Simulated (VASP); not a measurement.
## SiC: geometry relaxation (part 1 of 2)

SiC (2 atoms in the cell), computed with Kohn-Sham DFT of a periodic cell, r2SCAN, VASP PAW PBE potentials, recommended, no spin polarisation (VASP 6.6.1).

The structure derives from an entry of the Crystallography Open Database.

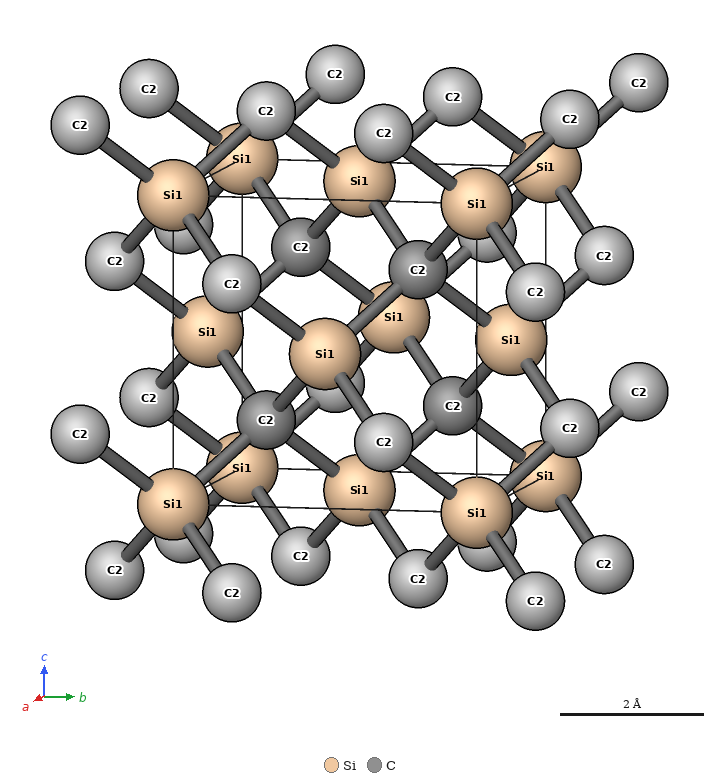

The starting structure (ball-and-stick view of the cell 4 times as large as that of the calculation, set on its symmetry axes, seen slightly off an axis; neighbours outside the cell are drawn fainter; atoms are numbered from 1 in the order of the input). An atom can appear more than once, as a periodic image.

Results in brief:

- outcome: converged
- space group (tolerance 0.01 Å): F-43m (216)
- electrons treated: 8
- free energy: −19.3271 eV
- gap on the k-point mesh: 1.72 eV
- pressure: 0.00 GPa
- final volume: 20.65 Å³
- largest force (length of the vector) at the end: under 0.001 eV/Å
- final cell: a = 3.080 Å, b = 3.080 Å, c = 3.080 Å, α = 60.00°, β = 60.00°, γ = 60.00°
- hardware: 1 thread of Intel Xeon (Granite Rapids), 64 GiB of memory available, shared host
- wall time: 45 s
- peak memory: 0.14 GiB

INCAR:
```
SYSTEM = SiC
ALGO = Normal
EDIFF = 1E-7
EDIFFG = -0.002
ENCUT = 520
IBRION = 2
ISIF = 3
ISMEAR = 0
LASPH = .True.
LCHARG = .False.
LMIXTAU = .True.
LREAL = .False.
LWAVE = .False.
METAGGA = R2SCAN
NELM = 100
NSW = 80
PREC = Accurate
SIGMA = 0.02
```

KPOINTS:
```
k-points
0
Gamma
  12 12 12
  0 0 0
```

POSCAR:
```
SiC
1.0
    0.0000000000      2.1790000000      2.1790000000
    2.1790000000      0.0000000000      2.1790000000
    2.1790000000      2.1790000000      0.0000000000
Si C
1 1
Direct
    0.0000000000      0.0000000000      0.0000000000
    0.2500000000      0.2500000000      0.2500000000
```

Launched with:
```bash
cat potpaw_PBE.64/Si/POTCAR potpaw_PBE.64/C/POTCAR > POTCAR
mpirun -np 1 vasp_std > vasp.out
```

OSZICAR:
```
N       E                     dE             d eps       ncg     rms          rms(c)
DAV:   1    -0.514355947021E+00   -0.51436E+00   -0.43148E+03  1216   0.873E+02
DAV:   2    -0.219946052031E+02   -0.21480E+02   -0.20479E+02  1688   0.111E+02
DAV:   3    -0.223238070884E+02   -0.32920E+00   -0.32920E+00  1280   0.170E+01
DAV:   4    -0.223248325939E+02   -0.10255E-02   -0.10255E-02  1816   0.108E+00
DAV:   5    -0.223248328728E+02   -0.27889E-06   -0.27889E-06  1296   0.151E-02    0.919E+00
DAV:   6    -0.191351796548E+02    0.31897E+01   -0.59706E+00  1448   0.155E+01    0.531E+00
DAV:   7    -0.191089640214E+02    0.26216E-01   -0.71513E-01  1600   0.572E+00    0.192E+00
DAV:   8    -0.191042903830E+02    0.46736E-02   -0.37243E-01  1216   0.553E+00    0.147E+00
DAV:   9    -0.193112990297E+02   -0.20701E+00   -0.56040E-02  1208   0.265E+00    0.554E-01
DAV:  10    -0.193157921125E+02   -0.44931E-02   -0.66609E-03  1416   0.906E-01    0.281E-01
DAV:  11    -0.193282707627E+02   -0.12479E-01   -0.55434E-03  1208   0.891E-01    0.465E-02
DAV:  12    -0.193263720955E+02    0.18987E-02   -0.20284E-03  1232   0.445E-01    0.861E-02
DAV:  13    -0.193268449063E+02   -0.47281E-03   -0.36025E-04  1240   0.144E-01    0.524E-02
DAV:  14    -0.193270154726E+02   -0.17057E-03   -0.10323E-04  1336   0.116E-01    0.764E-03
DAV:  15    -0.193270380639E+02   -0.22591E-04   -0.28768E-06  1688   0.208E-02    0.597E-03
DAV:  16    -0.193270330942E+02    0.49697E-05   -0.24025E-07  1360   0.503E-03    0.388E-03
DAV:  17    -0.193270273854E+02    0.57088E-05   -0.13064E-06  1176   0.812E-03    0.342E-03
DAV:  18    -0.193270226692E+02    0.47162E-05   -0.65442E-08   640   0.329E-03    0.763E-04
DAV:  19    -0.193270234799E+02   -0.81072E-06   -0.10533E-08   600   0.112E-03    0.389E-04
DAV:  20    -0.193270228999E+02    0.58004E-06   -0.33504E-09   624   0.607E-04    0.205E-04
DAV:  21    -0.193270232014E+02   -0.30148E-06   -0.16474E-09   584   0.513E-04    0.370E-05
DAV:  22    -0.193270231365E+02    0.64893E-07   -0.35351E-10   600   0.186E-04
   1 F= -.19327023E+02 E0= -.19327023E+02  d E =-.193270E+02
       N       E                     dE             d eps       ncg     rms          rms(c)
DAV:   1    -0.193270371568E+02   -0.13955E-04   -0.43546E-03  1224   0.577E-01    0.768E-02
DAV:   2    -0.193270093462E+02    0.27811E-04   -0.28929E-04  1544   0.118E-01    0.408E-02
DAV:   3    -0.193269946835E+02    0.14663E-04   -0.30823E-05  1176   0.598E-02    0.126E-02
DAV:   4    -0.193270133431E+02   -0.18660E-04   -0.31256E-05  1240   0.428E-02    0.838E-03
DAV:   5    -0.193270056465E+02    0.76966E-05   -0.86441E-06  1184   0.208E-02    0.467E-03
DAV:   6    -0.193270202246E+02   -0.14578E-04   -0.87338E-07  1200   0.118E-02    0.114E-03
DAV:   7    -0.193270060143E+02    0.14210E-04   -0.75873E-07  1168   0.120E-02    0.897E-04
DAV:   8    -0.193270104624E+02   -0.44481E-05   -0.48995E-08   736   0.300E-03    0.170E-04
DAV:   9    -0.193270097093E+02    0.75310E-06   -0.61162E-09   624   0.759E-04    0.640E-05
DAV:  10    -0.193270107257E+02   -0.10163E-05   -0.83226E-10   592   0.404E-04    0.568E-05
DAV:  11    -0.193270105299E+02    0.19579E-06   -0.17616E-10   600   0.177E-04    0.125E-05
DAV:  12    -0.193270106555E+02   -0.12562E-06   -0.21602E-11   584   0.556E-05    0.136E-05
DAV:  13    -0.193270106375E+02    0.18015E-07   -0.27413E-12   600   0.177E-05
   2 F= -.19327011E+02 E0= -.19327011E+02  d E =0.124990E-04
       N       E                     dE             d eps       ncg     rms          rms(c)
DAV:   1    -0.193270878395E+02   -0.77184E-04   -0.11930E-03  1224   0.302E-01    0.402E-02
DAV:   2    -0.193270754083E+02    0.12431E-04   -0.79826E-05  1536   0.619E-02    0.214E-02
DAV:   3    -0.193270829450E+02   -0.75367E-05   -0.85103E-06  1176   0.314E-02    0.662E-03
DAV:   4    -0.193270734378E+02    0.95072E-05   -0.86333E-06  1240   0.225E-02    0.438E-03
DAV:   5    -0.193270823589E+02   -0.89211E-05   -0.23812E-06  1184   0.109E-02    0.245E-03
DAV:   6    -0.193270740668E+02    0.82921E-05   -0.24016E-07  1200   0.623E-03    0.590E-04
DAV:   7    -0.193270822401E+02   -0.81732E-05   -0.21239E-07  1168   0.637E-03    0.469E-04
DAV:   8    -0.193270800081E+02    0.22320E-05   -0.13569E-08   608   0.158E-03    0.903E-05
DAV:   9    -0.193270804146E+02   -0.40650E-06   -0.17831E-09   608   0.413E-04    0.319E-05
DAV:  10    -0.193270798919E+02    0.52268E-06   -0.24128E-10   584   0.211E-04    0.317E-05
DAV:  11    -0.193270799890E+02   -0.97059E-07   -0.50012E-11   600   0.944E-05
   3 F= -.19327080E+02 E0= -.19327080E+02  d E =-.568525E-04
```

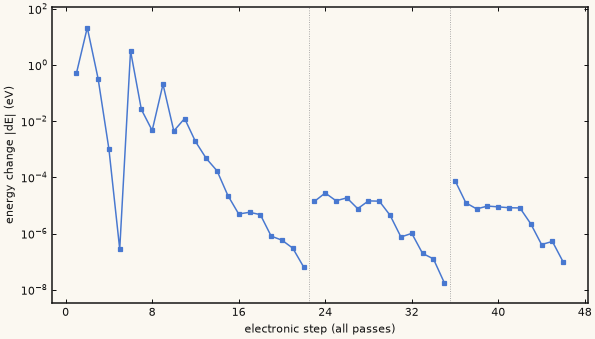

Convergence of the self-consistent field: energy change |dE| against the electronic step. Each stretch between dotted lines is the SCF of one geometry step of a relaxation. The 3 ionic steps take 11 to 22 electronic steps each. The density is held fixed in the first few steps, and dE rises again when its update begins.

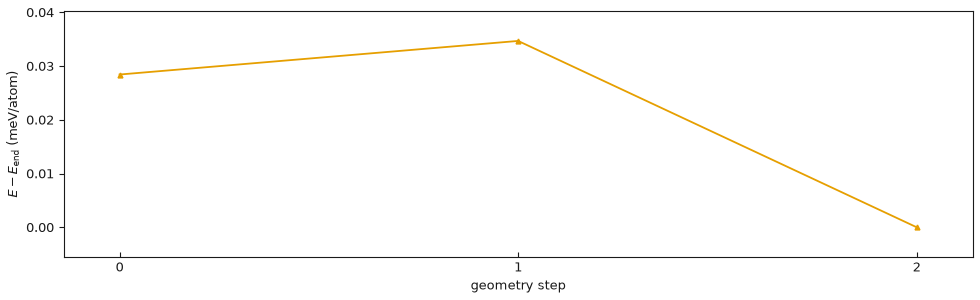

Progress of the relaxation, step by step (steps are counted from 0). No atom moves by more than 0.005 Å relative to the cell. The volume changes by −0.2 %, with a = b = c 4.358 → 4.355 Å (−0.1 %). The space group stays F-43m (No. 216). The energy falls by next to nothing (0.0 meV per atom) in 2 geometry steps. All forces vanish by symmetry, so only the cell relaxes.

Parts of OUTCAR:
```
SYSTEM = SiC
   EDIFF = 1E-7
   EDIFFG = -0.002
   ENCUT = 520
   IBRION = 2
   ISIF = 3
   ISMEAR = 0
   LASPH = .True.
   LREAL = .False.
   METAGGA = R2SCAN
   NELM = 100
   NSW = 80
   PREC = Accurate

 ion  position               nearest neighbor table
   1  0.000  0.000  0.000-   2 1.89   2 1.89   2 1.89   2 1.89
   2  0.250  0.250  0.250-   1 1.89   1 1.89   1 1.89   1 1.89

  LATTYP: Found a face centered cubic cell.
 ALAT       =     4.3580000000

  Lattice vectors:

 A1 = (   0.0000000000,   2.1790000000,   2.1790000000)
 A2 = (   2.1790000000,   0.0000000000,   2.1790000000)
 A3 = (   2.1790000000,   2.1790000000,   0.0000000000)

Analysis of symmetry for initial positions (statically):
=====================================================================
 Subroutine PRICEL returns:
 Original cell was already a primitive cell.

 Routine SETGRP: Setting up the symmetry group for a
 face centered cubic supercell.

 Subroutine GETGRP returns: Found 24 space group operations
 (whereof 24 operations were pure point group operations)
 out of a pool of 48 trial point group operations.

The static configuration has the point symmetry T_d .

Analysis of symmetry for dynamics (positions and initial velocities):
=====================================================================
 Subroutine PRICEL returns:
 Original cell was already a primitive cell.

 Routine SETGRP: Setting up the symmetry group for a
 face centered cubic supercell.

 Subroutine GETGRP returns: Found 24 space group operations
 (whereof 24 operations were pure point group operations)
 out of a pool of 48 trial point group operations.

The dynamic configuration has the point symmetry T_d .

 Subroutine INISYM returns: Found 24 space group operations
 (whereof 24 operations are pure point group operations),
 and found     1 'primitive' translations

----------------------------------------------------------------------------------------

                                     Primitive cell

  volume of cell :      20.6920

  direct lattice vectors                    reciprocal lattice vectors
     0.000000000  2.179000000  2.179000000    -0.229463056  0.229463056  0.229463056
     2.179000000  0.000000000  2.179000000     0.229463056 -0.229463056  0.229463056
     2.179000000  2.179000000  0.000000000     0.229463056  0.229463056 -0.229463056

  length of vectors
     3.081571352  3.081571352  3.081571352     0.397441672  0.397441672  0.397441672

  position of ions in fractional coordinates (direct lattice)
     0.000000000  0.000000000  0.000000000
     0.250000000  0.250000000  0.250000000

  ion indices of the primitive-cell ions
   primitive index   ion index
                 1           1
                 2           2

----------------------------------------------------------------------------------------

 KPOINTS: k-points

Automatic generation of k-mesh.
 Grid dimensions read from file:
 generate k-points for:   12   12   12

 Generating k-lattice:

  Cartesian coordinates                     Fractional coordinates (reciprocal lattice)
    -0.019121921  0.019121921  0.019121921     0.083333333  0.000000000  0.000000000
     0.019121921 -0.019121921  0.019121921     0.000000000  0.083333333  0.000000000
     0.019121921  0.019121921 -0.019121921     0.000000000  0.000000000  0.083333333

  Length of vectors
     0.033120139  0.033120139  0.033120139

  Shift w.r.t. Gamma in fractional coordinates (k-lattice)
     0.000000000  0.000000000  0.000000000

 Subroutine IBZKPT returns following result:
 ===========================================

 Found     72 irreducible k-points:

 Following reciprocal coordinates:
            Coordinates               Weight
  0.000000  0.000000  0.000000      1.000000
  0.083333  0.000000  0.000000      8.000000
  0.166667  0.000000  0.000000      8.000000
  0.250000  0.000000  0.000000      8.000000
  0.333333  0.000000  0.000000      8.000000
  0.416667  0.000000  0.000000      8.000000
  0.500000  0.000000  0.000000      4.000000
  0.083333  0.083333  0.000000      6.000000
  0.166667  0.083333  0.000000     24.000000
  0.250000  0.083333  0.000000     24.000000
  0.333333  0.083333  0.000000     24.000000
  0.416667  0.083333  0.000000     24.000000
  0.500000  0.083333  0.000000     24.000000
 -0.416667  0.083333  0.000000     24.000000
 -0.333333  0.083333  0.000000     24.000000
 -0.250000  0.083333  0.000000     24.000000
 -0.166667  0.083333  0.000000     24.000000
 -0.083333  0.083333  0.000000     12.000000
  0.166667  0.166667  0.000000      6.000000
  0.250000  0.166667  0.000000     24.000000
  0.333333  0.166667  0.000000     24.000000
  0.416667  0.166667  0.000000     24.000000
  0.500000  0.166667  0.000000     24.000000
 -0.416667  0.166667  0.000000     24.000000
 [... further k-points ...]
```
